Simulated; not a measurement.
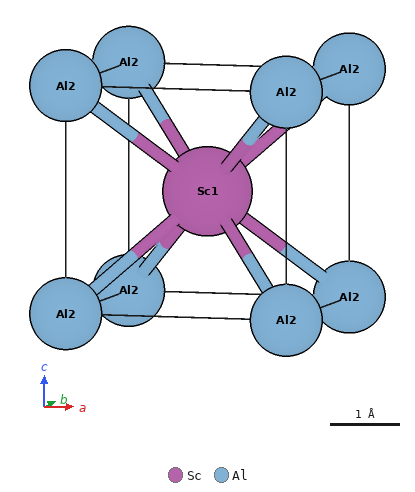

**Figure 1.** The structure (ball-and-stick view of the cell of the calculation, seen slightly off an axis; atoms are numbered from 1 in the order of the input). An atom can appear more than once, as a periodic image.

## Run report: ScAl, single-point calculation

System: ScAl (Pm-3m, 2 atoms in the cell).
Method: DFT PBEsol, scalar-relativistic, plane waves, PAW, no spin polarisation.

The structure derives from a Materials Project entry. Figures and captions count atoms from 1; the log counts them from 0 in places.

Input
```yaml
crystal:
  lattice:
    - [3.3444038939, 0.0, 0.0]
    - [0.0, 3.3444038939, 0.0]
    - [0.0, 0.0, 3.3444038939]
  atoms:
    - { symbol: Sc, position: [0.5, 0.5, 0.5] }
    - { symbol: Al, position: [0.0, 0.0, 0.0] }
basis:
  ecutwfc: 420
kpoints:
  mp_grid: { grid: [20, 20, 20] }
hamiltonian:
  xc: pbesol
scf:
  occupations: { method: gaussian, width: 0.15 }
output:
  forces: true
  stress: true
  eigenvalues: true
  write_density: true
  write_potential: true
  elf: true
  volumetric_format: npy
```

Command:
```bash
dft run input.yaml --threads 1 --pin off --max-ram 2560MiB --backend cpu --events-out ev --progress --plain --runs-dir out
```

Output
```
Engine: dft, x86_64-unknown-linux-gnu
Pseudopotentials: kind: paw
Pseudopotential: Sc, paw, valence charge 11, recommended cutoff 420 eV (normal), Sc.paw
Pseudopotential: Al, paw, valence charge 3, recommended cutoff 420 eV (normal), Al.paw
Functional definition: PBEsol
  exchange = pbesol_x
  correlation = pbesol_c
Crystal: 2 atoms, lattice volume = 37.407 Å³
Basis set: ecut = 420 eV, 739 PW (Γ), exchange–correlation on 48×48×48 points (8 copies of the dense FFT grid, shifted against one another)
Bands: 11, of which v1, the nominal top of the filled ones, is band 7 counted from 1 (6 counted from 0)
Symmetry: 48 space group operations
Space group: Pm-3m (ITA 221), of the structure as read, at distance tolerance 3.3e-5 Å
k-points: 286 of 8000
Non-local potential: Sc, projectors of the file, l = 0: 3, l = 1: 2, l = 2: 3, l = 3: 1
Non-local potential: Al, projectors of the file, l = 0: 2, l = 1: 2, l = 2: 1
PAW form: soft (Blöchl's): semilocal exchange-correlation on the pseudo side does not see the compensation charge
PAW frozen core: Sc, regenerated for the run's functional, and the local potential with it (the file was generated under x = pbe(κ = 0.804, μ = 0.2195149727645171), c = pbe(β = 0.06672455060314922))
PAW frozen core: Al, regenerated for the run's functional, and the local potential with it (the file was generated under x = pbe(κ = 0.804, μ = 0.2195149727645171), c = pbe(β = 0.06672455060314922))
PAW one-centre angular grid: Sc, 590 points (default); XC on 64 Gauss nodes
PAW one-centre angular grid: Al, 110 points (default); XC on 64 Gauss nodes
Initial density: superposition of atomic densities (neutral atoms: chi_scale 0, normalization atom), corrected by the library's trained network
Initial wavefunctions: pseudopotential atomic-orbital guess
Functional: x = pbesol(κ = 0.804, μ = 0.12345679012345678), c = pbesol(β = 0.046)
SCF iter   1: F=—  HF=-2636.856447 eV  |F-HF|=—  |Δ(HF+E_count)|=         —  Δρ=2.54e-3  dr2=3.35e-3  ethr=1.77e-3  ⟨swp⟩=5.0  Hψ=16624  notcnv=0
preconditioner: auto → none  [metal: Δε(μ)=0.015 eV  Ē_g=5.042 eV  σ=0.150 eV  W_gap=0.06  n_scr=6 (ndim 8)  ℏωp=14.9 eV  f_vac=0.000  D(μ)=0.79/eV (n_scr^D=6)  sad-step TF]
SCF iter   2: F=—  HF=-2636.855434 eV  |F-HF|=—  |Δ(HF+E_count)|=   1.01e-3  Δρ=1.57e-3  dr2=1.42e-3  ethr=2.39e-5  ⟨swp⟩=1.0  Hψ=5449  notcnv=0
SCF iter   3: F=—  HF=-2636.854967 eV  |F-HF|=—  |Δ(HF+E_count)|=   4.67e-4  Δρ=4.69e-4  dr2=1.19e-4  ethr=1.02e-5  ⟨swp⟩=2.0  Hψ=4019  notcnv=0
SCF iter   4: F=—  HF=-2636.854933 eV  |F-HF|=—  |Δ(HF+E_count)|=   3.39e-5  Δρ=1.08e-4  dr2=6.45e-6  ethr=8.47e-7  ⟨swp⟩=3.0  Hψ=5314  notcnv=0
SCF iter   5: F=—  HF=-2636.854936 eV  |F-HF|=—  |Δ(HF+E_count)|=   2.94e-6  Δρ=2.73e-5  dr2=3.92e-7  ethr=4.60e-8  ⟨swp⟩=2.4  Hψ=4372  notcnv=0
SCF iter   6: F=-2636.854936 eV  HF=-2636.854936 eV  |F-HF|=3.98e-9  |Δ(HF+E_count)|=   1.27e-7  Δρ=3.57e-6  dr2=4.78e-9  ethr=7.14e-10  ⟨swp⟩=7.8  Hψ=18874  notcnv=0
SCF 1 converged in 6 iterations: F = -2636.854936 eV  dr2 = 4.78e-9
  greatest PAW one-centre occupation: 0.998 electrons in one spin orbital (limit 2), on the Sc atom at site 0 (counted from 0), in its partial waves of l = 0
```

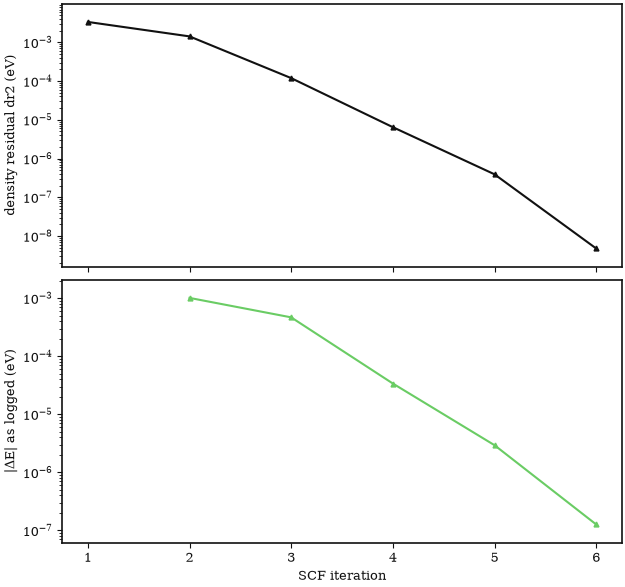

**Figure 2.** Convergence of the self-consistent field: density residual dr2 and size of the energy change against the SCF iteration. The residual falls at every step.

```
SCF converged after 6 iterations
Free energy (F): -2636.854936 eV
Harris-Foulkes:  -2636.854936 eV  (|F-HF|=3.98e-9)
Internal energy: -2636.846060 eV  (E = F + TS)
E sigma→0 (E₀):  -2636.850498 eV
Entropy (-TS):   -0.008876 eV (-4.438 meV/atom)
Fermi energy:    9.803359 eV
--- Per-component energies (eV) ---
  E_band       = -147.251569
  E_kinetic    = 285.320598
  E_local      = -908.538568  (includes V_loc(G=0)·N_el)
  E_nonlocal   = 94.938390
  E_hartree    = 329.893913
  E_xc         = -143.421637
  E_vxc        = -158.612430  (∫ρ·V_xc dr)
  E_paw        = -1387.187852  (= ΣΔE_a)
  E_vpaw       = -120.145380  (= ΣTr[D̂ρ^β])
  E_aug_tail   = 0.000009  (compensation charges beyond the density's cutoff)
  E_ewald      = -907.999077
  E_core_change = 0.148164  (= ΣΔE_core)
  E_smearing   = -0.008876  (= −TS)
  E_closure    = 0.000000  (closes the sum)
  Σ components = -2636.854936   (vs F -2636.854936, Δ=0.00e0)
--- Forces (eV/Å), atoms counted from 1 ---
  atom   1  Sc     0.00000000    -0.00000000     0.00000000
  atom   2  Al    -0.00000000     0.00000000     0.00000000
  max |Σ_I F_I| component: 5.86e-29 eV/Å
--- Stress (GPa, compression-positive) ---
        0.040906       0.000000       0.000000
        0.000000       0.040906       0.000000
        0.000000       0.000000       0.040906
  P = ⅓ Tr σ = 0.0409 GPa (0.409 kbar)
--- Band table (eV; the first three rows and the last of 286) ---
  k-point 0: bands = ["-39.3613", "-18.0372", "-18.0372", "-18.0372", "1.2609", "9.0901", "9.0901", "12.5809", "12.5809", "12.5809", "13.6224"]
  k-point 1: bands = ["-39.3609", "-18.0422", "-18.0368", "-18.0368", "1.2974", "9.0572", "9.1089", "12.4362", "12.4362", "12.5865", "13.5078"]
  k-point 2: bands = ["-39.3597", "-18.0565", "-18.0355", "-18.0355", "1.4065", "8.9445", "9.1644", "12.1419", "12.1419", "12.6029", "13.2454"]
  k-point 285: bands = ["-39.3129", "-18.1801", "-18.1801", "-18.1801", "7.1992", "7.1992", "7.1992", "9.4493", "12.7601", "12.7601", "12.7601"]
```

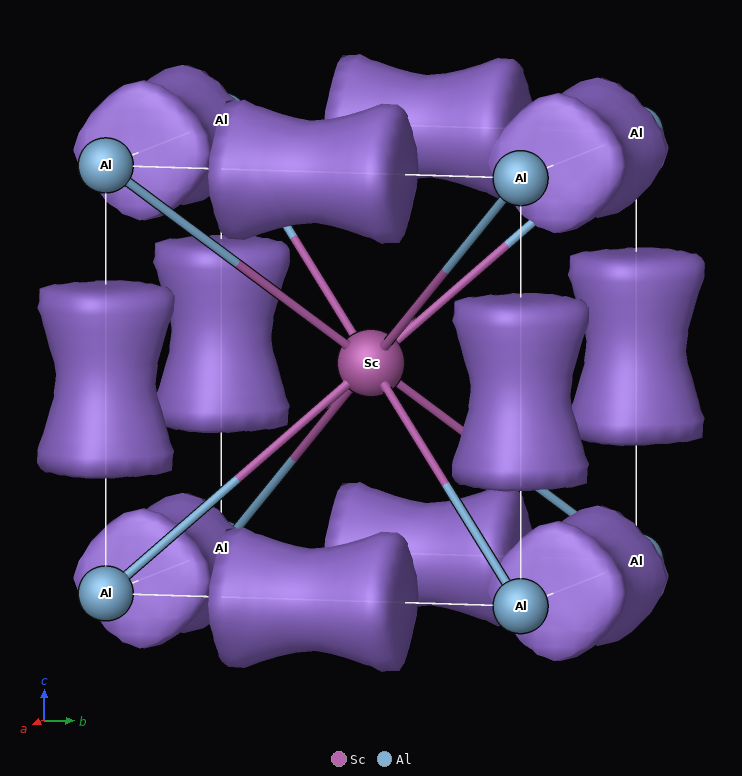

**Figure 3.** Isosurface of the ELF at 0.7 (purple), seen slightly off an axis. Only the valence region is drawn (cores and ρ < 0.01 e/Å³ removed). Sticks mark near contacts. The outline is the cell set on symmetry axes. Along the contacts the grid gives the following. Sc–Al (2.90 Å): the ELF is about 0.30 at the midpoint (no shared electron pair). Core electrons are frozen (PAW), so the fields are smoothed inside the atomic spheres.

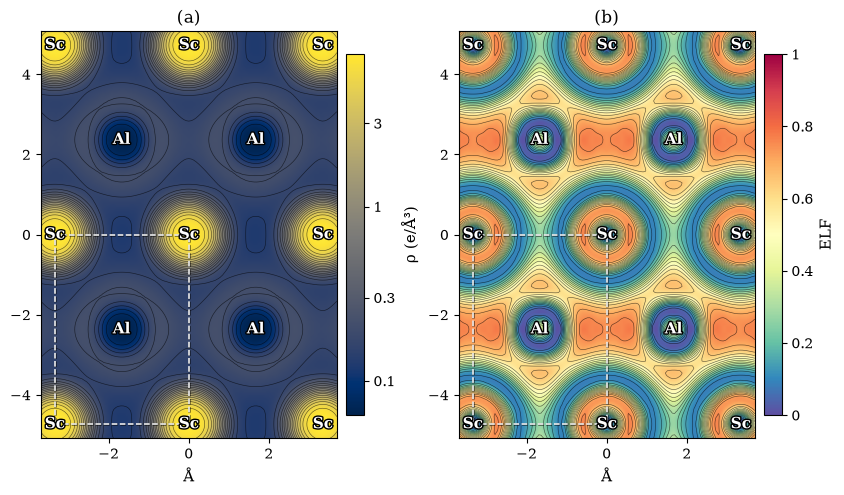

**Figure 4.** (a) valence pseudo-density; (b) ELF on the (11̄0) plane of the conventional cell. Atoms in the plane: Sc and Al. Sc–Al (2.90 Å): ρ is about 0.17 e/Å³ halfway; the ELF is about 0.30 at the midpoint; no shared electron pair. Away from the nuclei the density in this plane falls to 0.12 e/Å³ at its lowest. The strong features right at Sc lie inside the PAW spheres (semicore, d or f shells) and say nothing about bonding.

Summary

| quantity | value |
| --- | --- |
| outcome | converged |
| space group (tolerance 0.01 Å) | Pm-3m (221) |
| electrons treated | 14 |
| free energy | −2636.8549 eV |
| Fermi energy | 9.803 eV |
| gap on the k-point mesh | none (metallic) |
| pressure | 0.04 GPa |
| largest force (length of the vector) | under 0.001 eV/Å |
| hardware | 1 thread of Intel Xeon @ 2.50GHz (Skylake/Cascade Lake), 192 GiB of memory available, shared host |
| wall time | 10 s |
| peak memory | 0.46 GiB |
